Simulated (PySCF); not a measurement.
**BLYP/aug-cc-pVDZ run of CH3NS (thioformamide)**

Aim: the energy change on altering one bond length of CH3NS (thioformamide) at BLYP/aug-cc-pVDZ, from 2 runs. The job is set up through a Python script.

Program for the calculation: PySCF 2.14.0.

1 further run of the same task is left out (set aside as unsound or not needed).

**What is known from experiment.**

**Q: What are the rotational constants in the ground state?**
A: Millimeter-wave absorption of the vapour at room temperature and about 10 Pa gives A₀ = 61754.8024 ± 0.0081, B₀ = 6101.80024 ± 0.00014 and C₀ = 5549.82889 ± 0.00013 MHz for the parent isotopologue [1]. The uncertainties are one standard deviation, and the constants refer to the A-reduction; the S-reduction moves B and C by about 0.03 MHz, far more than their errors [1]. Zero-point motion separates these constants from equilibrium ones by up to roughly 1%, so a calculated geometry needs a vibrational correction before a finer comparison.

**Q: How do isotopic substitution and vibrational excitation change them?**
A: Samples of natural abundance gave A₀, B₀ and C₀ as follows: 61632.104, 5952.38931 and 5424.98705 MHz for ³⁴S; 60002.038, 6085.09318 and 5521.38188 MHz for ¹³C; 61319.746, 5919.64877 and 5395.37815 MHz for ¹⁵N [1]. Their uncertainties are below 0.1 MHz in A₀ and below 0.001 MHz in B₀ and C₀ [1].
For the parent species, A, B and C are 61118.626, 6098.12788 and 5552.46610 MHz in v₁₂ = 1, and 61890.776, 6101.04527 and 5544.50067 MHz in v₉ = 1 [1]. These two states were fitted with Coriolis coupling between them [1], so their constants depend on how that coupling is modelled. The ground-state set is therefore the cleaner test of a computed structure.

**Q: What is known of the dipole moment?**
A: The component along the a axis is 3.99 ± 0.02 D, a value quoted from earlier work, which found the b-component to be weak [1].

**Q: Where are the infrared bands?**
A: In solid argon at 3 K the strongest bands lie at 3519.4, 3402.2, 1597.6, 1432.0, 1287.6 and 393.1 cm⁻¹ [2]. By position, the upper two are the antisymmetric and symmetric NH₂ stretches. All six are observed band positions in a host, not harmonic frequencies of the free molecule.

**Q: Which bands from the same experiments belong to another molecule?**
A: UV irradiation of the matrix produces new bands, assigned to four conformers of the thiolimine tautomer, HN=CH–SH [2]. They should not be set beside a calculation on thioformamide. In the labels below, the first letter gives the S–H orientation and the second the N–H orientation (c for s-cis, t for s-trans).
The CN torsion is placed at 940.0 cm⁻¹ for cc and 912.7 cm⁻¹ for tc [2]. The N–H bend is placed at 1162.2 cm⁻¹ for cc, at 1171.8 and 1173.2 cm⁻¹ for ct, and at 1176.9 cm⁻¹ for tt [2]. Four further bands, at 1346.2 (ct), 1349.3 (cc), 1352.7 (tc) and 1358.0 cm⁻¹ (tt), are described as C–H stretches [2], though their position is that of a C–H bend. The conformers were told apart by their response to the irradiation wavelength and with the help of computed spectra [2], so the closely spaced bands are not an independent check on such calculations.

Sources

[1] "Millimeter- and submillimeter-wave spectroscopy of thioformamide and interstellar search toward Sgr B2(N)" (2020, arXiv:2009.07592)
[2] "Characterization of the Simplest Thiolimine: The Higher Energy Tautomer of Thioformamide" (2021, doi:10.1002/chem.202005188)

The runs below aren't set against these values.

## (1) The molecule

CH3NS: 6 atoms, total charge 0, spin state singlet. SMILES: `NC=S`. The shape is that of a PBE0-D4/def2-TZVP optimisation. This is one conformer, not always the lowest.

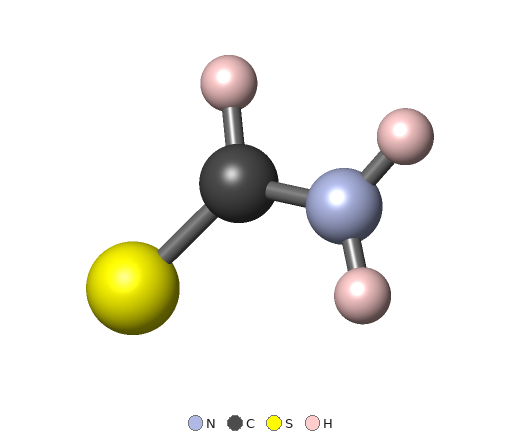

The structure, seen from a chosen angle (nitrogen light blue, carbon dark grey, sulfur yellow, hydrogen pink).

## (2) The energy at BLYP/aug-cc-pVDZ

File run.py:

```python
# NC=S
from pyscf import gto, dft

system = gto.M(
    atom='''
N     -1.202433    -0.091690    -0.667791
C      0.969637     0.266584     0.561627
S      2.965812    -1.928371     1.389780
H     -1.711997    -1.859302    -1.157457
H     -2.343166     1.358411    -1.118056
H      1.322147     2.254349     0.991917
''',
    verbose=3,
    max_memory=1860,
    spin=0,
    basis='aug-cc-pvdz',
    unit='bohr',
)

mf = dft.RKS(system, xc='blyp')
mf.grids.level = 5
mf.conv_tol = 1e-10
mf.kernel()
if not mf.converged:
    mf = mf.newton().run(mf.mo_coeff, mf.mo_occ)

etot = mf.e_tot
print('E(%s) = %.9f' % ('BLYP', etot))
```

Launch:

```console
$ OMP_NUM_THREADS=1 python run.py
```

The log of the run:

```text
converged SCF energy = -492.834104743724
E(BLYP) = -492.834104744
```

Wall time 16 s (1 thread of Arm Neoverse V1, shared host); peak memory 0.5 GiB.

## (3) The distorted shape, same level

File job.py:

```python
from pyscf import gto, dft

mol = gto.M(
    atom='''
N   -1.210969  -0.143309  -0.678650
C    0.513110   0.141070   0.297200
S    1.569440  -1.020450   0.735440
H   -1.480619  -1.078689  -0.937770
H   -1.814619   0.624051  -0.916920
H    0.699650   1.192950   0.524900
''',
    basis='aug-cc-pvdz',
    charge=0,
    max_memory=1860,
    spin=0,
    verbose=4,
)

ks = dft.RKS(mol)
ks.xc = 'blyp'
ks.grids.level = 5
ks.conv_tol = 1e-10
ks.kernel()
if not ks.converged:
    ks = ks.newton().run(ks.mo_coeff, ks.mo_occ)

e_final = ks.e_tot
print('E(%s) = %.9f' % ('BLYP', e_final))
```

Launch:

```console
$ OMP_NUM_THREADS=1 python job.py
```

The log of the run:

```text
PySCF version 2.14.0

[... 82 lines left out ...]
converged SCF energy = -492.733958412195
E(BLYP) = -492.733958412
```

Wall time 18 s (1 thread of Arm Neoverse V1, shared host); peak memory 0.5 GiB.

## (4) Results

Level: BLYP/aug-cc-pVDZ.

| quantity | value |
| --- | --- |
| first shape: total energy | -492.83410 Eh |
| first shape: dipole moment | 4.25 D |
| first shape: HOMO energy | -4.99 eV |
| first shape: LUMO energy | -1.90 eV |
| first shape: HOMO–LUMO gap | 3.10 eV |
| distorted shape: total energy | -492.73396 Eh |
| distorted shape: dipole moment | 1.06 D |
| distorted shape: HOMO energy | -5.46 eV |
| distorted shape: LUMO energy | -3.35 eV |
| distorted shape: HOMO–LUMO gap | 2.11 eV |
| energy change with the N1–C2 bond stretched from 1.334 to 2.001 Å | 2.725 eV |

In words: With the N1–C2 bond stretched from 1.334 to 2.001 Å the energy rises by 2.73 eV (263 kJ/mol). The first shape isn't relaxed at this level, so the change isn't measured from a minimum. A restricted reference can't describe the breaking bond well at this length. Mulliken charges (first shape) run from -0.57 on H6 to +0.62 on C2; in a basis this large or diffuse they mean little. Mulliken charges (distorted shape) run from -0.39 on H6 to +0.33 on C2; in a basis this large or diffuse they mean little.
